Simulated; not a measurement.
# Cs2InAgCl6 (Fm-3m): a many-body input that goes wrong, and its mend

Aim: the G0W0 gap of Cs2InAgCl6 (Fm-3m). The first input has a fault.

Calculated with an electronic-structure code; G0W0 on LDA, plane waves, PAW.

In doubt: one-shot GW on d or f shells is unsure, so the values of those runs are not to be relied on.

## 1. Set-up

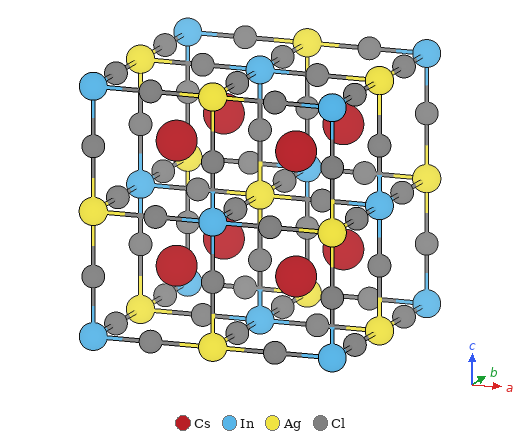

The starting structure, seen slightly off an axis (caesium red, indium blue, silver yellow, chlorine grey). This picture shows the conventional cell, with its axes. Some periodic images of atoms are drawn too.

The cell and positions come from the Crystallography Open Database and are kept as given unless a step says otherwise. Spin-orbit coupling is left out unless a step names it. The default PAW set here is soft_2. Its files were made with PBE.

## 2. First try

input.yaml

```yaml
crystal:
  lattice:
    - [0.0, 5.2345, 5.2345]
    - [5.2345, 0.0, 5.2345]
    - [5.2345, 5.2345, 0.0]
  atoms:
    - { symbol: Cs, position: [0.25, 0.25, 0.25] }
    - { symbol: Cs, position: [0.75, 0.75, 0.75] }
    - { symbol: In, position: [0.0, 0.0, 0.0] }
    - { symbol: Ag, position: [0.5, 0.5, 0.5] }
    - { symbol: Cl, position: [0.76021, 0.23979, 0.23979] }
    - { symbol: Cl, position: [0.23979, 0.76021, 0.23979] }
    - { symbol: Cl, position: [0.23979, 0.76021, 0.76021] }
    - { symbol: Cl, position: [0.76021, 0.23979, 0.76021] }
    - { symbol: Cl, position: [0.23979, 0.23979, 0.76021] }
    - { symbol: Cl, position: [0.76021, 0.76021, 0.23979] }
kpoints:
  mp_grid: { grid: [2, 2, 2] }
hamiltonian:
  xc: lda
scf:
  occupations: { method: fixed }
gw:
  n_empty_bands: 302
  ecut_chi: 60
  qp_bands: [v3, c3]
  qp_kpoints: band_edges
  screening: { model: contour_deformation }
  NOMEGA: 1
```

Command:

```console
$ dft run input.yaml --threads 3 --pin off --max-ram 92160MiB --backend cuda --events-out ev --progress --plain --runs-dir out --devices 1 --max-vram 13GiB  # rebuilt from the run's record
```

Numbers of over 12 decimals in the logs are rounded to 6 here.

The log of the run:

```text
Error: YAML parse error: error: line 29 column 3: unknown field `NOMEGA`, expected one of n_empty_bands, n_guard_bands, ecut_chi, ecutfock_ratio, q_mesh, qp_bands, qp_kpoints, plasmon_pole_fit_frequency, screening, pair_densities, static_remainder, bse
  --> <input>:29:3
   |
27 |   qp_kpoints: band_edges
28 |   screening: { model: contour_deformation }
29 |   NOMEGA: 1
   |   ^ unknown field `NOMEGA`, expected one of n_empty_bands, n_guard_bands, ecut_chi, ecutfock_ratio, q_mesh, qp_bands, qp_kpoints, plasmon_pole_fit_frequency, screening, pair_densities, static_remainder, bse
```

It took 0.04 s on 3 threads of AMD EPYC 7R13 (Zen 3), shared host; peak memory 0.027 GiB.

Q: What is the fault?

The input was rejected at the start.

The program's message: “Error: YAML parse error: error: line 29 column 3: unknown field `NOMEGA`, expected one of n_empty_bands, n_guard_bands, ecut_chi, ecutfock_ratio, q_mesh, qp_bands, qp_kpoints, plasmon_pole_fit_frequen …”

The fault: a keyword of another program. The key belongs to another code's input; here the screening cutoff is gw.ecut_chi and the count of bands gw.n_empty_bands.

## 3. A better input

Now the one-shot GW correction: screening in the RPA, then the self-energy of the levels asked for.

Changes to input.yaml since step 2:

```diff
@@ -23,4 +23,4 @@
 gw:
-  n_empty_bands: 302
-  ecut_chi: 60
+  n_empty_bands: 501
+  ecut_chi: 84
   qp_bands: [v3, c3]
@@ -28,2 +28 @@
   screening: { model: contour_deformation }
-  NOMEGA: 1
```

The log of the run:

```text
GPUs: using 1 of 1 available (devices: 1).
[...]
device memory: the entry about to start is reckoned to put 4.2 GiB on a device that reports 43.7 GiB free (of which the cap on the GPU budget leaves the run 13.0 GiB)
GPU FFT provider: cuFFT
GPU libraries: cuBLAS 13.8.2, cuFFT 12.4.0, cuSOLVER 12.3.4
Crystal: 10 atoms, lattice volume = 286.850 Å³
Basis set: ecut = 420 eV, 5601 PW (Γ)
Bands: 56, of which v1, the nominal top of the filled ones, is band 46 counted from 1 (45 counted from 0)
Symmetry: 48 space group operations
[...]
k-points: 3 of 8
[...]
GPU buffer pool allocated for 125000 grid points (all kernels)
GPU transforms: local potential and band sums: pruned to the plane-wave sphere, on 50×50×50
[...]
SCF iter   1: F=—  HF=-30203.227773 eV  |F-HF|=—  |Δ(HF+E_count)|=         —  Δρ=6.97e-3  dr2=1.31e-1  ethr=1.77e-3  ⟨swp⟩=5.0  Hψ=565  notcnv=0  defer=17
[...]
0    44      2.9985   -21.2619     3.3142   -16.9818  0.7487     2.0063     2.0326  root
     0    45      3.8817   -28.4710     3.6837   -24.1628  0.7477     3.2468     3.2572  root
     0    46      3.8817   -28.4710     3.6837   -24.1628  0.7477     3.2468     3.2572  root
     0    47      4.7634   -10.0366    -3.7294   -14.8159  0.7934     5.8353     5.8132  root
     0    48      8.7429    -4.7188    -3.7822    -9.4271  0.8197     9.6885     9.6690  root
     0    49      8.8880    -6.1850    -3.9649   -11.1289  0.8043     9.8912     9.8669  root
     1    44      2.7888   -21.1377     3.2301   -16.9855  0.7484     1.8420     1.8668  root
     1    45      3.3152   -27.8048     3.9390   -23.1501  0.7396     2.5838     2.5996  root
[...]
2    46      3.8780   -28.4642     3.6729   -24.1714  0.7479     3.2478     3.2580  root
     2    47      7.3409   -13.6975    -3.5255   -18.3301  0.7698     8.4533     8.4480  root
     2    48      9.3126   -10.9479    -4.7312   -16.8495  0.7628    10.5466    10.4831  root
     2    49     10.1160    -5.5394    -3.8112   -10.3511  0.8115    11.1397    11.1165  root
[key lines of the parts left out:]
SCF converged after 8 iterations
Free energy (F): -30203.185192 eV
Fermi energy:    3.881655 eV
```

Elapsed: 8.2 s, on 1 × NVIDIA H100 80GB HBM3 (shared by 6 runs) with 3 threads; peak memory 1.5 GiB; 11 s of CPU time.

The column dr2 measures how far the density is from self-consistency, as an energy; F and HF (Harris–Foulkes) agree once it is small.

Numbers from this step:

- bands summed: 547
- RPA ε∞ on this mesh (eigenvalues): 4.300, 4.300, 4.300
- plane waves in the screening matrix: 531
- q-points in the mesh: 8
- G0W0 gap on the mesh: 2.555 eV
- k of the valence top: 0, -0.5, -0.5
- k of the conduction bottom: 0, 0, 0
- starting gap on the mesh: 0.8817 eV
- Z at the valence top: 0.7479
- Z at the conduction bottom: 0.7934
- least direct G0W0 gap on the computed points: 2.556 eV

The gap on the mesh goes from 0.88 eV to 2.56 eV, a correction of +1.67 eV. Between the two edge states, bare exchange in place of the xc potential would open the gap by 9.07 eV, and correlation takes back 7.40 eV.

## 4. What came out

| Item | Value |
| --- | --- |
| first try | refused after 0.04 s |
| better run | G0W0 gap on the mesh 2.56 eV (2×2×2 mesh, 501 empty bands, screening to 84 eV) |

**Reading.** The second run differs in: empty bands, screening cutoff (eV) and NOMEGA. Bands and cutoff are finite, so the gap is not at the basis limit. The miss can reach some tenths of an eV and take either sign; the mesh is an error of its own. The 2×2×2 mesh is coarse for this cell (its supercell is 15 Å along the shortest edge). The RPA ε∞ on it, from the LDA start, is 4.30; such meshes misread the long-range screening, most where the gap is narrow. A d shell, filled or nearly so, lies near the gap. One-shot GW converges very slowly in bands there, not always from below, and on a semilocal start the gap tends to come out low; starts rich in exact exchange can overshoot instead. The many-body steps are scalar-relativistic: spin-orbit coupling is not in them.

[Paths, hosts, dates, memory and timing lines, banners, echoed tables and standing remarks are left out of the program output.]

[Logs are printed without paths, hosts, clocks, repeated set-up lines and the standing remarks that a program may print on its own settings, such as how far it seeks lower states.]

[Runs of the session that timed out or met a known fault of the program may be left out.]

[Cells called generated may have been cut or substituted from an entry of the Crystallography Open Database or the Materials Project.]

[Hosts, paths, dates, database ids (printed as entryN), source tags and the programs' standing remarks are cut or masked in the printed files.]
